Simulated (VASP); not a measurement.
# A VASP study of LaFePO (r2SCAN + rVV10 + U): structure first, properties next

Aim: relax LaFePO with r2SCAN + rVV10 + U, compute its properties on that cell and hold them against experiment. The steps: full relaxation (r2SCAN + rVV10 + U), second relaxation, single point with fields (r2SCAN + rVV10 + U), band structure (r2SCAN + rVV10 + U) and density of states (r2SCAN + rVV10 + U). The start is a computed cell from the Materials Project.

Program: VASP 6.6.1. Level of theory: r2SCAN with rVV10, DFT+U (Fe d 5 eV), spin-polarised from a ferromagnetic start; plane waves and PAW (La, Fe, P, O). Results are calculated unless marked as measured.

**Measured values to reproduce.**

“Possible unconventional superconductivity in iron-based layered compound LaFePO: Study of heat capacity” (2008, arxiv:0806.3139) quotes from earlier work for LaFePO, tetragonal ZrCuSiAs-type (quoted from an earlier report): lattice constant a (a = b) 0.3964 ± 0.0001 nm [literature value quoted from the authors' earlier report; measurement temperature not …]; lattice constant c (c axis) 0.8512 ± 0.0003 nm [literature value quoted from the authors' earlier report; measurement temperature not …].

### Step 1. The structure

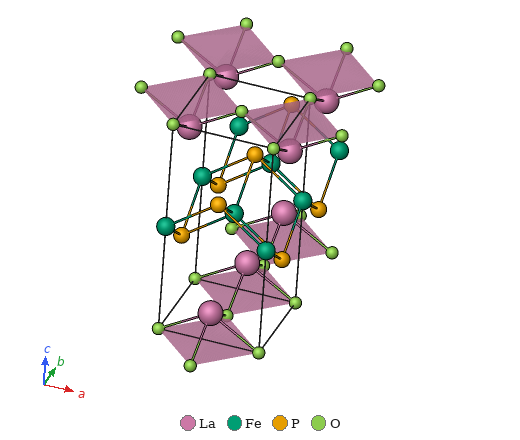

The cell as given, from a free direction (lanthanum pink, iron teal, phosphorus orange, oxygen green). 1×2×1 cells are drawn. Some periodic images of atoms are drawn too.

### Step 2. Full relaxation (r2SCAN + rVV10 + U)

The start need not lie at this functional's minimum. ISIF = 3 frees volume, shape and positions, and EDIFFG sets the threshold on forces and stress at which the search stops. r2SCAN adds the kinetic-energy density, costs more than a GGA and is run with LASPH. LUSE_VDW switches on a nonlocal correlation term for dispersion. A Hubbard U penalises fractional filling of the localised shell, which semilocal functionals favour.

INCAR reads:

```
SYSTEM = LaFePO
PREC = Accurate
ENCUT = 520
EDIFF = 1E-06
NELM = 150
ISMEAR = 0
SIGMA = 0.05
LREAL = .FALSE.
ALGO = Normal
METAGGA = R2SCAN
LUSE_VDW = .TRUE.
IVDW_NL = 2
BPARAM = 11.95
CPARAM = 0.0093
LASPH = .TRUE.
NBANDS = 46
ISPIN = 2
MAGMOM = 0 0 3 3 0 0 0 0
LDAU = .TRUE.
LDAUTYPE = 2
LDAUL = -1 2 -1 -1
LDAUU = 0 5 0 0
LDAUJ = 0 0 0 0
LDAUPRINT = 1
LMAXMIX = 6
AMIX = 0.2
BMIX = 1E-04
AMIX_MAG = 0.8
BMIX_MAG = 1E-04
LORBIT = 11
LWAVE = .FALSE.
LCHARG = .FALSE.
KPAR = 4
IBRION = 2
NSW = 60
ISIF = 3
EDIFFG = -0.01
```

POSCAR reads:

```
LaFePO
1.0
    4.0688790000      0.0000000000      0.0000000000
    0.0000000000      4.0688790000      0.0000000000
    0.0000000000      0.0000000000      9.0849810000
La Fe P O
2 2 2 2
Direct
    0.5000000000      0.0000000000      0.1351510000
    0.0000000000      0.5000000000      0.8648490000
    0.0000000000      0.0000000000      0.5000000000
    0.5000000000      0.5000000000      0.5000000000
    0.5000000000      0.0000000000      0.6657530000
    0.0000000000      0.5000000000      0.3342470000
    0.0000000000      0.0000000000      0.0000000000
    0.5000000000      0.5000000000      0.0000000000
```

KPOINTS reads:

```
Automatic mesh
0
Gamma
6 6 3
0 0 0
```

The projector-augmented-wave data sets are La, Fe, P and O (PBE family, release 64).

Started as:

```
$ mpirun -np 4 vasp_std
```

What it wrote:

```text
[banner, memory and clock lines left out]
running    4 mpi-ranks, on    1 nodes
 distrk:  each k-point on    1 cores,    4 groups
 distr:  one band on    1 cores,    1 groups

 POSCAR found type information on POSCAR LaFeP O
 POSCAR found :  4 types and       8 ions
|                                                                             |
|               ----> ADVICE to this user running VASP <----                  |
|                                                                             |
|     You have switched on vdW-DFT.                                           |
|     This routine was written and supplied by Jiri Klimes. We recommend      |
|     that you carefully read and cite the following publications:            |
|       J. Klimes, D.R. Bowler, A. Michelides                                 |
|          J. Phys.: Cond Matt. 22 022201 (2010)                              |
|       J. Klimes, D.R. Bowler, A. Michelides                                 |
|          Phys. Rev. B. 83, 195131 (2011)                                    |
|     and references therein.                                                 |
|                                                                             |

|                                                                             |
|               ----> ADVICE to this user running VASP <----                  |
|                                                                             |
|     You enforced a specific xc type in the INCAR file but a different       |
|     [... a line on the potential file left out ...]
|     I HOPE YOU KNOW WHAT YOU ARE DOING!                                     |
|                                                                             |

 LDA part: xc-table for (None), standard interpolation
 POSCAR, INCAR and KPOINTS ok, starting setup
 FFT: planning ... GRIDC
 FFT: planning ... GRID_SOFT
 FFT: planning ... GRID
 WAVECAR not read
 entering main loop
       N       E                     dE             d eps       ncg     rms          rms(c)
Total rVV10 correction in eV:      1.2355917    66.3580883
Total rVV10 correction in eV:      1.2355917    66.3580883
Total rVV10 correction in eV:      1.2355917    66.3580883
Total rVV10 correction in eV:      1.2355917    66.3580883
DAV:   1     0.580368884796E+03    0.58037E+03   -0.22611E+04  3712   0.183E+03
DAV:   2     0.385947108315E+02   -0.54177E+03   -0.48863E+03  4104   0.360E+02
DAV:   3    -0.126737050612E+03   -0.16533E+03   -0.15555E+03  5086   0.195E+02
DAV:   4    -0.150551086036E+03   -0.23814E+02   -0.22843E+02  6610   0.781E+01
DAV:   5    -0.152597312323E+03   -0.20462E+01   -0.20167E+01  6468   0.247E+01    0.300E+01
Total rVV10 correction in eV:      1.2329439    66.3580868
Total rVV10 correction in eV:      1.2329439    66.3580868
Total rVV10 correction in eV:      1.2329439    66.3580868
Total rVV10 correction in eV:      1.2329439    66.3580868
DAV:   6    -0.132639926968E+03    0.19957E+02   -0.20558E+02  6304   0.921E+01    0.488E+01
Total rVV10 correction in eV:      1.2480031    66.3580861
Total rVV10 correction in eV:      1.2480031    66.3580861
Total rVV10 correction in eV:      1.2480031    66.3580861
Total rVV10 correction in eV:      1.2480031    66.3580861
DAV:   7    -0.125753668023E+03    0.68863E+01   -0.12304E+02  6096   0.883E+01    0.175E+01
Total rVV10 correction in eV:      1.2633692    66.3580867
Total rVV10 correction in eV:      1.2633692    66.3580867
Total rVV10 correction in eV:      1.2633692    66.3580867
Total rVV10 correction in eV:      1.2633692    66.3580867
DAV:   8    -0.126968179521E+03   -0.12145E+01   -0.13284E+01  6488   0.233E+01    0.123E+01
Total rVV10 correction in eV:      1.3251130    66.3580987
Total rVV10 correction in eV:      1.3251130    66.3580987
Total rVV10 correction in eV:      1.3251130    66.3580987
Total rVV10 correction in eV:      1.3251130    66.3580987
DAV:   9    -0.127172244978E+03   -0.20407E+00   -0.25915E+01  6296   0.342E+01    0.129E+01
Total rVV10 correction in eV:      1.3300311    66.3581439
Total rVV10 correction in eV:      1.3300311    66.3581439
Total rVV10 correction in eV:      1.3300311    66.3581439
Total rVV10 correction in eV:      1.3300311    66.3581439
DAV:  10    -0.127620669295E+03   -0.44842E+00   -0.41151E+00  6350   0.115E+01    0.136E+01
Total rVV10 correction in eV:      1.3208082    66.3580899
Total rVV10 correction in eV:      1.3208082    66.3580899
Total rVV10 correction in eV:      1.3208082    66.3580899
Total rVV10 correction in eV:      1.3208082    66.3580899
DAV:  11    -0.127087689375E+03    0.53298E+00   -0.22552E+00  6468   0.858E+00    0.100E+01
Total rVV10 correction in eV:      1.3231345    66.3581029
Total rVV10 correction in eV:      1.3231345    66.3581029
Total rVV10 correction in eV:      1.3231345    66.3581029
Total rVV10 correction in eV:      1.3231345    66.3581029
DAV:  12    -0.127382799411E+03   -0.29511E+00   -0.28913E+00  6384   0.793E+00    0.701E+00
Total rVV10 correction in eV:      1.3303109    66.3581129
Total rVV10 correction in eV:      1.3303109    66.3581129
Total rVV10 correction in eV:      1.3303109    66.3581129
Total rVV10 correction in eV:      1.3303109    66.3581129
DAV:  13    -0.127740771176E+03   -0.35797E+00   -0.65154E-01  5840   0.543E+00    0.519E+00
Total rVV10 correction in eV:      1.3267737    66.3580871
Total rVV10 correction in eV:      1.3267737    66.3580871
Total rVV10 correction in eV:      1.3267737    66.3580871
Total rVV10 correction in eV:      1.3267737    66.3580871
DAV:  14    -0.127878377814E+03   -0.13761E+00   -0.12933E+00  5392   0.100E+01    0.225E+00
Total rVV10 correction in eV:      1.3335748    66.3580979
Total rVV10 correction in eV:      1.3335748    66.3580979
Total rVV10 correction in eV:      1.3335748    66.3580979
Total rVV10 correction in eV:      1.3335748    66.3580979
DAV:  15    -0.128009542287E+03   -0.13116E+00   -0.48493E-01  6272   0.383E+00    0.155E+00
Total rVV10 correction in eV:      1.3413970    66.3581318
Total rVV10 correction in eV:      1.3413970    66.3581318
Total rVV10 correction in eV:      1.3413970    66.3581318
Total rVV10 correction in eV:      1.3413970    66.3581318
DAV:  16    -0.128062429345E+03   -0.52887E-01   -0.12735E-01  5840   0.332E+00    0.100E+00
Total rVV10 correction in eV:      1.3452687    66.3581534
Total rVV10 correction in eV:      1.3452687    66.3581534
Total rVV10 correction in eV:      1.3452687    66.3581534
Total rVV10 correction in eV:      1.3452687    66.3581534
DAV:  17    -0.128098851029E+03   -0.36422E-01   -0.89707E-02  5864   0.226E+00    0.623E-01
Total rVV10 correction in eV:      1.3469268    66.3581751
[...]
Total rVV10 correction in eV:      1.3482383    66.3583438
Total rVV10 correction in eV:      1.3482383    66.3583438
Total rVV10 correction in eV:      1.3482383    66.3583438
DAV:   1    -0.128226215542E+03   -0.11048E+00   -0.40248E+00  5346   0.152E+01    0.290E+00
Total rVV10 correction in eV:      1.3408615    66.3583466
Total rVV10 correction in eV:      1.3408615    66.3583466
Total rVV10 correction in eV:      1.3408615    66.3583466
Total rVV10 correction in eV:      1.3408615    66.3583466
DAV:   2    -0.128159477913E+03    0.66738E-01   -0.27279E-01  6136   0.510E+00    0.163E+00
Total rVV10 correction in eV:      1.3359225    66.3583637
Total rVV10 correction in eV:      1.3359225    66.3583637
Total rVV10 correction in eV:      1.3359225    66.3583637
Total rVV10 correction in eV:      1.3359225    66.3583637
DAV:   3    -0.128132541035E+03    0.26937E-01   -0.76025E-02  5934   0.178E+00    0.973E-01
Total rVV10 correction in eV:      1.3323030    66.3583916
Total rVV10 correction in eV:      1.3323030    66.3583916
Total rVV10 correction in eV:      1.3323030    66.3583916
Total rVV10 correction in eV:      1.3323030    66.3583916
DAV:   4    -0.128119644891E+03    0.12896E-01   -0.19674E-02  6208   0.118E+00    0.533E-01
Total rVV10 correction in eV:      1.3300922    66.3584117
Total rVV10 correction in eV:      1.3300922    66.3584117
Total rVV10 correction in eV:      1.3300922    66.3584117
Total rVV10 correction in eV:      1.3300922    66.3584117
DAV:   5    -0.128116527815E+03    0.31171E-02   -0.12226E-02  6704   0.702E-01    0.293E-01
Total rVV10 correction in eV:      1.3305370    66.3583882
Total rVV10 correction in eV:      1.3305370    66.3583882
Total rVV10 correction in eV:      1.3305370    66.3583882
Total rVV10 correction in eV:      1.3305370    66.3583882
DAV:   6    -0.128116673198E+03   -0.14538E-03   -0.17907E-03  6414   0.255E-01    0.169E-01
Total rVV10 correction in eV:      1.3306112    66.3583639
Total rVV10 correction in eV:      1.3306112    66.3583639
Total rVV10 correction in eV:      1.3306112    66.3583639
Total rVV10 correction in eV:      1.3306112    66.3583639
DAV:   7    -0.128116746679E+03   -0.73481E-04   -0.64735E-04  6602   0.135E-01    0.695E-02
Total rVV10 correction in eV:      1.3309266    66.3583515
Total rVV10 correction in eV:      1.3309266    66.3583515
Total rVV10 correction in eV:      1.3309266    66.3583515
Total rVV10 correction in eV:      1.3309266    66.3583515
DAV:   8    -0.128116796656E+03   -0.49976E-04   -0.23305E-04  6932   0.843E-02    0.367E-02
Total rVV10 correction in eV:      1.3308992    66.3583446
Total rVV10 correction in eV:      1.3308992    66.3583446
Total rVV10 correction in eV:      1.3308992    66.3583446
Total rVV10 correction in eV:      1.3308992    66.3583446
DAV:   9    -0.128116770431E+03    0.26225E-04   -0.53891E-04  6376   0.114E-01    0.233E-02
Total rVV10 correction in eV:      1.3308985    66.3583436
Total rVV10 correction in eV:      1.3308985    66.3583436
Total rVV10 correction in eV:      1.3308985    66.3583436
Total rVV10 correction in eV:      1.3308985    66.3583436
DAV:  10    -0.128116777849E+03   -0.74177E-05   -0.73365E-04  6378   0.157E-01    0.214E-02
Total rVV10 correction in eV:      1.3308780    66.3583344
Total rVV10 correction in eV:      1.3308780    66.3583344
Total rVV10 correction in eV:      1.3308780    66.3583344
Total rVV10 correction in eV:      1.3308780    66.3583344
DAV:  11    -0.128116800106E+03   -0.22258E-04   -0.10066E-04  7216   0.382E-02    0.181E-02
Total rVV10 correction in eV:      1.3308442    66.3583284
Total rVV10 correction in eV:      1.3308442    66.3583284
Total rVV10 correction in eV:      1.3308442    66.3583284
Total rVV10 correction in eV:      1.3308442    66.3583284
DAV:  12    -0.128116807363E+03   -0.72567E-05   -0.10892E-05  5960   0.146E-02    0.154E-02
Total rVV10 correction in eV:      1.3308177    66.3583272
Total rVV10 correction in eV:      1.3308177    66.3583272
Total rVV10 correction in eV:      1.3308177    66.3583272
Total rVV10 correction in eV:      1.3308177    66.3583272
DAV:  13    -0.128116808487E+03   -0.11243E-05   -0.42272E-06  5138   0.112E-02    0.138E-02
Total rVV10 correction in eV:      1.3308089    66.3583258
Total rVV10 correction in eV:      1.3308089    66.3583258
Total rVV10 correction in eV:      1.3308089    66.3583258
Total rVV10 correction in eV:      1.3308089    66.3583258
DAV:  14    -0.128116809227E+03   -0.73912E-06   -0.40766E-07  3100   0.520E-03
Total rVV10 correction in eV:      1.3307461    66.3583080
Total rVV10 correction in eV:      1.3307461    66.3583080
Total rVV10 correction in eV:      1.3307461    66.3583080
Total rVV10 correction in eV:      1.3307461    66.3583080
Total rVV10 correction in eV:      1.3307997    66.3583232
Total rVV10 correction in eV:      1.3307997    66.3583232
Total rVV10 correction in eV:      1.3307997    66.3583232
Total rVV10 correction in eV:      1.3307997    66.3583232
   2 F= -.12811681E+03 E0= -.12811643E+03  d E =-.107289E-02  mag=     7.9838
[... from here on, the cycles between the ionic steps are left out ...]
   3 F= -.12812254E+03 E0= -.12812235E+03  d E =-.680764E-02  mag=     7.9935
   4 F= -.12812254E+03 E0= -.12812235E+03  d E =-.680554E-02  mag=     7.9936
   5 F= -.12812342E+03 E0= -.12812322E+03  d E =-.882965E-03  mag=     7.9929
   6 F= -.12812363E+03 E0= -.12812341E+03  d E =-.108433E-02  mag=     7.9926
   7 F= -.12812365E+03 E0= -.12812343E+03  d E =-.110908E-02  mag=     7.9924
   8 F= -.12812370E+03 E0= -.12812348E+03  d E =-.476315E-04  mag=     7.9924
   9 F= -.12812370E+03 E0= -.12812348E+03  d E =-.536771E-04  mag=     7.9924
  10 F= -.12812370E+03 E0= -.12812348E+03  d E =-.467669E-04  mag=     7.9924
 curvature:   7.56 expect dE= 0.634E-03 dE for cont linesearch  0.660E-04
 ZBRENT: bracketing found
 ZBRENT: interpolating
 opt :   1.4964  next Energy=  -128.123705 (dE=-0.541E-04)
 bond charge predicted
       N       E                     dE             d eps       ncg     rms          rms(c)
Total rVV10 correction in eV:      1.3356643    66.3583127
Total rVV10 correction in eV:      1.3356643    66.3583127
Total rVV10 correction in eV:      1.3356643    66.3583127
Total rVV10 correction in eV:      1.3356643    66.3583127
DAV:   1    -0.128123705680E+03   -0.73127E-05   -0.12082E-03  5838   0.209E-01    0.359E-02
Total rVV10 correction in eV:      1.3357389    66.3583125
Total rVV10 correction in eV:      1.3357389    66.3583125
Total rVV10 correction in eV:      1.3357389    66.3583125
Total rVV10 correction in eV:      1.3357389    66.3583125
DAV:   2    -0.128123706450E+03   -0.76961E-06   -0.10208E-04  5768   0.752E-02    0.172E-02
Total rVV10 correction in eV:      1.3357763    66.3583122
Total rVV10 correction in eV:      1.3357763    66.3583122
Total rVV10 correction in eV:      1.3357763    66.3583122
Total rVV10 correction in eV:      1.3357763    66.3583122
DAV:   3    -0.128123706008E+03    0.44113E-06   -0.13028E-05  6138   0.256E-02    0.987E-03
Total rVV10 correction in eV:      1.3358094    66.3583117
Total rVV10 correction in eV:      1.3358094    66.3583117
Total rVV10 correction in eV:      1.3358094    66.3583117
Total rVV10 correction in eV:      1.3358094    66.3583117
DAV:   4    -0.128123705756E+03    0.25256E-06   -0.14717E-06  3918   0.115E-02
Total rVV10 correction in eV:      1.3358620    66.3583108
Total rVV10 correction in eV:      1.3358620    66.3583108
Total rVV10 correction in eV:      1.3358620    66.3583108
Total rVV10 correction in eV:      1.3358620    66.3583108
Total rVV10 correction in eV:      1.3358378    66.3583112
Total rVV10 correction in eV:      1.3358378    66.3583112
Total rVV10 correction in eV:      1.3358378    66.3583112
Total rVV10 correction in eV:      1.3358378    66.3583112
  11 F= -.12812371E+03 E0= -.12812349E+03  d E =-.548079E-04  mag=     7.9925
 curvature:  -0.04 expect dE=-0.249E-05 dE for cont linesearch -0.921E-08
 trial: gam= 0.82882 g(F)=  0.644E-05 g(S)=  0.503E-04 ort =-0.410E-05 (trialstep = 0.862E+00)
 search vector abs. value=  0.105E-03
 reached required accuracy - stopping structural energy minimisation
```

The job ended after 68 min (4 MPI ranks of Intel Xeon Platinum 8259CL at 2.50GHz (Skylake/Cascade Lake), shared host; peak memory 2.8 GiB).

The logs omit lines about the potential files and the build; timing stands in the text.

[end of part 1 of 6]

[Lines on the potential files, build, host, timing and source positions are cut from VASP's logs without a mark.]

[Logs are printed without paths, hosts, clocks, repeated set-up lines and the standing remarks that a program may print on its own settings, such as how far it seeks lower states.]

[Hosts, paths, dates, database ids (printed as entryN), source tags and the programs' standing remarks are cut or masked in the printed files.]

[A measured line is paired with the nearest computed mode of its activity, which favours agreement.]

[In band tables of VASP the shares of atoms and orbitals are scaled to a sum of 1 inside the atoms' spheres.]
